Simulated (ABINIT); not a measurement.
# A GW chain in ABINIT: RbCdF3 (Pm-3m), part 3 of 3

How does a plane-wave GW calculation on RbCdF3 (Pm-3m) run from the first input to the gap?

ABINIT 10.8.3; LDA and many-body steps on it, plane waves. Known limits of the many-body steps: not at the basis limit; d shell near the gap, gap tends to lie low; no spin-orbit coupling; coarse k mesh.

So far. Step 4 (Empty states on the mesh, 2×2×2 mesh, 90 bands): On this mesh the gap is 2.920 eV. Step 5 (Screening, 2×2×2 mesh, 82 bands, screening to 106.1 eV): Local fields lower ε∞ by 6 %. On a Γ-centred mesh this coarse the value itself is usually too large, while a short band sum pulls it down.

## Step 6: Self-energy, 2×2×2 mesh, 82 bands, screening to 106.1 eV

The self-energy is evaluated for the states that the input lists, and the levels follow from it, in one-shot runs by the linearised quasiparticle equation.

This step: G0W0 on LDA, plane waves, norm-conserving pseudopotentials.

Input file run.abi:

```
acell 3*1.0 Angstrom
rprim 
  4.424980730000 0.000000000000 0.000000000000
  0.000000000000 4.424980730000 0.000000000000
  0.000000000000 0.000000000000 4.424980730000
ntypat 3
znucl 37 48 9
natom 5
typat 1 2 3 3 3
xred 
  0.000000000000 0.000000000000 0.000000000000
  0.500000000000 0.500000000000 0.500000000000
  0.000000000000 0.500000000000 0.500000000000
  0.500000000000 0.000000000000 0.500000000000
  0.500000000000 0.500000000000 0.000000000000
pp_dirpath "pseudos"
pseudos "Rb.upf, Cd.upf, F.upf"
ecut 47
ngkpt 2 2 2
nshiftk 1
shiftk 0 0 0
kptopt 1
chksymbreak 0
istwfk *1
occopt 1
irdwfk 1
optdriver 4
nband 82
gwcalctyp 0
ecutsigx 47
symsigma 1
nkptgw 2
kptgw 
  0.5000000000 0.5000000000 0.5000000000
  0.0000000000 0.0000000000 0.0000000000
bdgw 
  24 28
  23 28
ecuteps 3.9
irdscr 1
ppmodel 1
indata_prefix "in"
outdata_prefix "out"
tmpdata_prefix "tmp"
```

Started as:

```console
$ OMP_NUM_THREADS=1 mpirun -n 8 abinit run.abi > log
```

Numbers of over 12 decimals in the logs are rounded to 6 here.

What it wrote:

```text
.Version 10.8.3 of ABINIT. v10.8.2 released Aug 2026.

 Symmetries : space group Pm -3 m (#221); Bravais cP (primitive cubic)
[... echo of the input left out ...]
== DATASET  1 ==================================================================
-   mpi_nproc: 8, omp_nthreads: 1 (-1 if OMP is not activated)

--- !DatasetInfo
iteration_state: {dtset: 1, }
dimensions: {natom: 5, nkpt: 4, mband: 82, nsppol: 1, nspinor: 1, nspden: 1, mpw: 9045, }
cutoff_energies: {ecut:  47.0, pawecutdg:  -1.0, }
electrons: {nelect:   5.00000000E+01, charge:   0.00000000E+00, occopt:   1.00000000E+00, tsmear:   1.00000000E-02, }

 SIGMA: Calculation of the GW corrections

 Based on a program developped by R.W. Godby, V. Olevano, G. Onida, and L. Reining.
 Incorporated in ABINIT by V. Olevano, G.-M. Rignanese, and M. Torrent.
.Using double precision arithmetic ; gwpc =  8

[... cell and pseudopotentials left out ...]
--------------------------------------------------------------------------------

 ==== K-mesh for the wavefunctions ====
 Number of points in the irreducible wedge :     4
[... list of points left out ...]
 Together with 48 symmetry operations and time-reversal symmetry
 yields     8 points in the full Brillouin Zone.

 ==== Q-mesh for screening function ====
 Number of points in the irreducible wedge :     4
[... list of points left out ...]
 Together with 48 symmetry operations and time-reversal symmetry
 yields     8 points in the full Brillouin Zone.

 vcoul_init : cutoff-mode = AUXILIARY_FUNCTION
 q-points for optical limit:   1
     1)      0.000010    0.000020    0.000030
 setmesh: FFT mesh size selected  =    54x   54x   54
          total number of points  =       157464

 Number of electrons calculated from density =   50.0000; Expected =   50.0000
 average of density, n =  0.085514
 r_s =    1.4081
 omega_plasma =   28.2082 [eV]

 === KS Band Gaps ===
  >>>> For spin  1
   Minimum direct gap =   4.4598 [eV], located at k-point      :   0.0000  0.0000  0.0000
   Fundamental gap    =   2.9194 [eV], Top of valence bands at :   0.5000  0.5000  0.5000
                                       Bottom of conduction at :   0.0000  0.0000  0.0000
 SIGMA fundamental parameters:
 PLASMON POLE MODEL  1
 number of plane-waves for SigmaX                 9045
 number of plane-waves for SigmaC and W            203
 number of plane-waves for wavefunctions          9045
 number of bands                                    82
 number of independent spin polarizations            1
 number of spinorial components                      1
 number of k-points in IBZ                           4
 number of q-points in IBZ                           4
 number of symmetry operations                      48
 number of k-points in BZ                            8
 number of q-points in BZ                            8
 number of frequencies for dSigma/dE                 9
 frequency step for dSigma/dE [eV]                0.25
 number of omega for Sigma on real axis              0
 max omega for Sigma on real axis  [eV]           0.00
 zcut for avoiding poles [eV]                     0.10

 EPSILON^-1 parameters (SCR file):
 dimension of the eps^-1 matrix on file            203
 dimension of the eps^-1 matrix used               203
 number of plane-waves for wavefunctions          9045
 number of bands                                    82
 number of q-points in IBZ                           4
 number of frequencies                               2
 number of real frequencies                          1
 number of imag frequencies                          1

 matrix elements of self-energy operator (all in [eV])

 Perturbative Calculation

--- !SelfEnergy_ee
iteration_state: {dtset: 1, }
kpoint     : [   0.500,    0.500,    0.500, ]
spin       : 1
KS_gap     :    7.414
QP_gap     :   10.861
Delta_QP_KS:    3.447
data: !SigmaeeData |
     Band     E0 <VxcDFT>   SigX SigC(E0)      Z dSigC/dE  Sig(E)    E-E0       E
       24   0.632 -25.499 -32.031   4.945   0.814  -0.229 -26.790  -1.292  -0.660
       25   0.632 -25.499 -32.031   4.945   0.814  -0.229 -26.790  -1.292  -0.660
       26   8.046 -10.260  -4.894  -2.920   0.881  -0.135  -8.104   2.156  10.201
       27   8.046 -10.260  -4.894  -2.920   0.881  -0.135  -8.104   2.156  10.201
       28   8.046 -10.260  -4.894  -2.920   0.881  -0.135  -8.104   2.156  10.201

--- !SelfEnergy_ee
iteration_state: {dtset: 1, }
kpoint     : [   0.000,    0.000,    0.000, ]
spin       : 1
KS_gap     :    4.460
QP_gap     :    8.102
Delta_QP_KS:    3.642
data: !SigmaeeData |
     Band     E0 <VxcDFT>   SigX SigC(E0)      Z dSigC/dE  Sig(E)    E-E0       E
       23  -0.909 -21.808 -29.277   5.538   0.791  -0.263 -23.336  -1.528  -2.437
       24  -0.909 -21.808 -29.277   5.538   0.791  -0.263 -23.336  -1.528  -2.437
       25  -0.909 -21.808 -29.277   5.538   0.791  -0.263 -23.336  -1.528  -2.437
       26   3.551 -12.449  -7.178  -2.854   0.875  -0.143 -10.335   2.114   5.665
       27   8.599  -8.476  -3.443  -2.770   0.891  -0.122  -6.459   2.017  10.616
       28   8.599  -8.476  -3.443  -2.770   0.891  -0.122  -6.459   2.017  10.616

== END DATASET(S) ==============================================================
================================================================================

 -outvars: echo values of variables after computation  --------
           etotal      0.0000000000E+00
            nband          82
             nkpt           4
          spgroup         221
 [... the other variables as echoed above ...]

 Calculation completed.
```

The job ended after 5.7 s (8 MPI ranks of Arm Neoverse V1, shared host; peak memory 0.5 GiB).

Numbers from this step:

```yaml
g0w0_gap_on_the_points_computed: 6.325 eV
starting_gap_on_the_mesh: 2.920 eV
k_of_the_valence_top: 0.5, 0.5, 0.5
k_of_the_conduction_bottom: 0, 0, 0
z_at_the_valence_top: 0.814
z_at_the_conduction_bottom: 0.875
least_direct_g0w0_gap_on_the_computed_points: 8.102 eV
```

The gap on the mesh goes from 2.92 eV to 6.33 eV, a correction of +3.41 eV.

Limits: finite bands, cutoff and mesh; d shell near the gap, gap tends to lie low; no spin-orbit coupling; coarse k mesh. v1 is the top filled band, c1 the lowest empty one. The levels before and after the correction (eV, zero at the valence-band top of each column):

```
           conduction bottom  valence top
Kohn-Sham               2.92         0.00
     G0W0               6.33         0.00
```

```
                         level  energy (eV)
Kohn-Sham  (0.5 0.5 0.5) v2-v1        0.000
Kohn-Sham  (0.5 0.5 0.5) c1-c3        7.414
Kohn-Sham              Γ v3-v1       -1.540
Kohn-Sham                 Γ c1        2.920
Kohn-Sham              Γ c2-c3        7.967
     G0W0  (0.5 0.5 0.5) v2-v1        0.000
     G0W0  (0.5 0.5 0.5) c1-c3       10.861
     G0W0              Γ v3-v1       -1.777
     G0W0                 Γ c1        6.325
     G0W0              Γ c2-c3       11.276
```

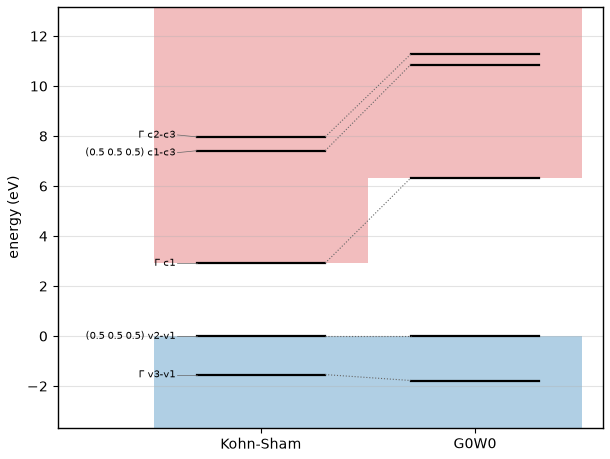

Levels before and after the correction. Shaded: valence and conduction bands.

## Step 7: Where the time went

Times are wall times on 8 MPI ranks of Arm Neoverse V1, shared host, good to a factor of about two.

```
                          step   time  share  memory (GiB)
                  ground state   60 s   30 %          0.81
bands along the symmetry lines   85 s   42 %           0.8
      empty states on the mesh   39 s   19 %          0.63
                     screening   12 s    6 %           1.8
                   self-energy  5.7 s    3 %           0.5
```

## Step 8: Outcome

| Quantity | Value |
| --- | --- |
| LDA gap | 2.92 eV, indirect |
| G0W0 gap on the mesh | 6.33 eV |
| GW settings | 2×2×2 mesh, 82 bands, screening to 106.1 eV, Godby-Needs plasmon pole |
| known limits | not at the basis limit; d shell near the gap, gap tends to lie low; no spin-orbit coupling; coarse k mesh |

**Reading.** G0W0 moves the gap on the mesh from 2.92 eV to 6.33 eV (+3.41 eV), with Z of 0.81 and 0.88 at the edges. Local fields lower the RPA ε∞ on this mesh from 2.57 to 2.42; a Γ-centred mesh this coarse tends to raise both, most where the direct gap is narrow, while a short band sum lowers them. Only 2 of the mesh's irreducible points were corrected, so a valley elsewhere could overtake. Bands and cutoff are finite, so the gap is not at the basis limit. The miss can reach some tenths of an eV and take either sign; the mesh is an error of its own. In the G0W0 run levels were corrected at 2 k points alone, so a gap called «on the mesh» is the least over those, and an edge elsewhere would be missed. The 2×2×2 mesh is coarse for this cell, which bears on the long-range parts of exchange and screening. This is the ideal cubic cell; many perovskites, halides above all, are cubic only on average, and local tilts or off-centring can widen the gap. A d shell, filled or nearly so, lies near the gap. One-shot GW converges very slowly in bands there, not always from below, and on a semilocal start the gap tends to come out low; starts rich in exact exchange can overshoot instead. The many-body steps are scalar-relativistic: spin-orbit coupling is not in them.

[Paths, hosts, dates, memory and timing lines, banners, echoed tables and standing remarks are left out of the program output.]

[Logs are printed without paths, hosts, clocks, repeated set-up lines and the standing remarks that a program may print on its own settings, such as how far it seeks lower states.]

[Runs of the session that timed out or met a known fault of the program may be left out.]

[Hosts, paths, dates, database ids (printed as entryN), source tags and the programs' standing remarks are cut or masked in the printed files.]

[G0W0 gaps are taken among the corrected bands and points alone; a level outside them can change the order at an edge.]

[Where the unnamed code stands beside ABINIT at settings called matched, ABINIT's density can come from a denser mesh and the files from another edition; pairs whose starting gaps differed by over 0.03 eV were left out, so agreement reads better than it is.]
